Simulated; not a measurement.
## Single-point calculation, with input and output: P

P (1 atom in the cell), computed with DFT, r2SCAN, plane waves, PAW, no spin polarisation.

The structure derives from an entry of the Crystallography Open Database. Figures and captions count atoms from 1; the log counts them from 0 in places.

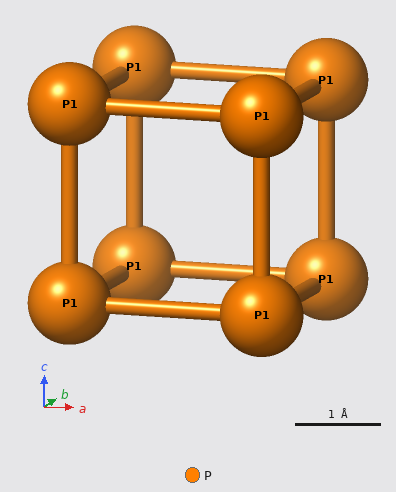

The input geometry (ball-and-stick view of the cell of the calculation, seen slightly off an axis; atoms are numbered from 1 in the order of the input). Near neighbours in the crystal (not all of them lie inside the picture): P has 6 P at 2.41 Å.

### Key numbers

| quantity | value |
| --- | --- |
| outcome | converged |
| space group (tolerance 0.01 Å) | Pm-3m (221) |
| electrons treated | 5 |
| free energy | −759.0042 eV |
| Fermi energy | 11.483 eV |
| gap on the k-point mesh | none (metallic) |
| pressure | 3.68 GPa |
| largest force (length of the vector) | under 0.001 eV/Å |
| hardware | 1 thread of Intel Xeon @ 2.50GHz (Skylake/Cascade Lake), 32 GiB of memory available, shared host |
| wall time | 4.7 s |
| peak memory | 0.39 GiB |

Settings chosen away from the usual ones: scf.algorithm set to direct_min.

### Input file
```yaml
crystal:
  lattice:
    - [2.4127253546, 0.0, 0.0]
    - [0.0, 2.4127253546, 0.0]
    - [0.0, 0.0, 2.4127253546]
  atoms:
    - { symbol: P, position: [0.0, 0.0, 0.0] }
basis:
  ecutwfc: 500
kpoints:
  mp_grid: { grid: [18, 18, 18] }
hamiltonian:
  xc: r2scan
scf:
  occupations: { method: gaussian, width: 0.1 }
  algorithm: direct_min
output:
  forces: true
  eigenvalues: true
  stress: true
```

Command:
```bash
dft run input.yaml --threads 1 --pin off --max-ram 2560MiB --backend cpu --events-out ev --progress --plain --runs-dir out
```

### The program's output
```
Engine: dft, x86_64-unknown-linux-gnu
Pseudopotentials: kind: paw
Pseudopotential: P, paw, valence charge 5, recommended cutoff 500 eV (meta_gga), P.paw
Functional definition: r2SCAN
  parameter k0 = 0.174
  parameter k1 = 0.065
  parameter a1 = 4.9479
  exchange = r2scan_x(k0 = k0, k1 = k1, a1 = a1)
  correlation = r2scan_c
Crystal: 1 atoms, lattice volume = 14.045 Å³
Basis set: ecut = 500 eV, 365 PW (Γ), exchange–correlation on 72×72×72 points (64 copies of the dense FFT grid, shifted against one another)
Bands: 7, of which v1, the nominal top of the filled ones, is band 3 counted from 1 (2 counted from 0)
Symmetry: 48 space group operations
Space group: Pm-3m (ITA 221), of the structure as read, at distance tolerance 2.4e-5 Å
k-points: 220 of 5832
Non-local potential: P, projectors of the file, l = 0: 2, l = 1: 2, l = 2: 2
PAW form: soft (Blöchl's): semilocal exchange-correlation on the pseudo side does not see the compensation charge
PAW frozen core: P, regenerated for the run's functional (the file was generated under x = pbe(κ = 0.804, μ = 0.2195149727645171), c = pbe(β = 0.06672455060314922))
PAW one-centre angular grid: P, 302 points (default); XC on 160 Gauss nodes
Initial density: superposition of atomic densities (neutral atoms: chi_scale 0, normalization atom), corrected by the library's trained network
Initial wavefunctions: pseudopotential atomic-orbital guess
Functional: x = r2scan, c = r2scan; τ floored in thin density (d = 2e-4 eV/Å³)
SCF iter   1: F=—  HF=-758.976975 eV  |F-HF|=—  |Δ(HF+E_count)|=         —  Δρ=5.87e-3  dr2=2.44e-3  dr2_τ=6.86e-3  ethr=1.77e-3  ⟨swp⟩=6.5  Hψ=7523  notcnv=1
preconditioner: auto → none  [metal: Δε(μ)=0.052 eV  Ē_g=17.087 eV  σ=0.100 eV  W_gap=0.28  n_scr=0 (ndim 8)  ℏωp=22.2 eV  f_vac=0.000  D(μ)=0.41/eV (n_scr^D=0)]
iter 2 solved again at ethr=4.00e-7 eV; its pass at ethr=4.87e-5 eV (dr2=2.00e-5 eV) is discarded
SCF iter   2: F=—  HF=-759.004092 eV  |F-HF|=—  |Δ(HF+E_count)|=   2.71e-2  Δρ=5.97e-4  dr2=2.05e-5  dr2_τ=2.33e-6  ethr=4.00e-7  ⟨swp⟩=2.1  Hψ=5807  notcnv=0  defer=3
SCF iter   3: F=-759.004155 eV  HF=-759.004155 eV  |F-HF|=6.27e-8  |Δ(HF+E_count)|=   6.36e-5  Δρ=2.42e-5  dr2=2.76e-8  dr2_τ=2.73e-9  ethr=4.00e-7  ⟨swp⟩=2.0  Hψ=2111  notcnv=0  defer=3
the search or the solves at the SCF's close seem to have found levels that the self-consistency loop had missed (the run counts 5). By its estimate they hold under 1e-12 electrons; where the run keeps them, the occupations were computed again with them
SCF 1 converged in 3 iterations: F = -759.004155 eV  dr2 = 2.76e-8
  Residual-converged pass: ⟨swp⟩=4.2  Hψ=3231  notcnv=0  max |occ|·‖R‖ = 6.7e-6 eV (tolerance 6.7e-6 eV)  dr2=3.23e-8  dr2_τ=3.47e-9  dr2_onsite=1.41e-10  max |Δocc| = 5.6e-8
  greatest PAW one-centre occupation: 0.796 electrons in one spin orbital (limit 2), on the P atom at site 0 (counted from 0), in its partial waves of l = 0
SCF converged after 3 iterations
Stability not checked: this state was not tested for a lower state beside it, because a direct minimisation reached the state, and no test of it is asked (direct_minimisation; see scf.lower_state_search)
Free energy (F): -759.004155 eV
Harris-Foulkes:  -759.004155 eV  (|F-HF|=6.27e-8)
Internal energy: -759.001943 eV  (E = F + TS)
E sigma→0 (E₀):  -759.003049 eV
Entropy (-TS):   -0.002212 eV (-2.212 meV/atom)
Fermi energy:    11.482777 eV
--- Per-component energies (eV) ---
  E_band       = 21.744851
  E_kinetic    = 72.419644
  E_local      = -22.673624  (includes V_loc(G=0)·N_el)
  E_nonlocal   = 32.673454
  E_hartree    = 5.385471
  E_xc         = -59.395569
  E_vxc        = -66.790427  (∫ρ·V_xc dr)
  E_paw        = -575.650728  (= ΣΔE_a)
  E_vpaw       = -7.752740  (= ΣTr[D̂ρ^β])
  E_aug_tail   = 0.000001  (compensation charges beyond the density's cutoff)
  E_vtau       = 3.097284  (kinetic-family band-sum trace: ∫τ·v_τ [+ j·A + Jᵃ·Aᵃ] dr)
  E_ewald      = -211.669750
  E_core_change = -0.090842  (= ΣΔE_core)
  E_smearing   = -0.002212  (= −TS)
  E_closure    = 0.000000  (closes the sum)
  Σ components = -759.004155   (vs F -759.004155, Δ=0.00e0)
--- Forces (eV/Å), atoms counted from 1 ---
  atom   1  P     -0.00000000     0.00000000     0.00000000
  max |Σ_I F_I| component: 3.94e-31 eV/Å
--- Stress (GPa, compression-positive) ---
        3.675407      -0.000000       0.000000
        0.000000       3.675407       0.000000
        0.000000       0.000000       3.675407
  P = ⅓ Tr σ = 3.6754 GPa (36.754 kbar)
--- Band table (eV; the first three rows and the last of 220) ---
  k-point 0: bands = ["-6.1478", "17.1245", "17.1245", "17.1245", "18.5654", "18.5654", "27.6398"]
  k-point 1: bands = ["-6.0716", "15.5233", "17.1856", "17.1856", "18.6244", "20.0834", "27.8839"]
  k-point 2: bands = ["-5.8436", "13.3800", "17.3676", "17.3676", "18.7988", "21.9371", "28.6420"]
  k-point 219: bands = ["9.1560", "9.1560", "9.1560", "10.5852", "16.4217", "16.4217", "16.4217"]
```
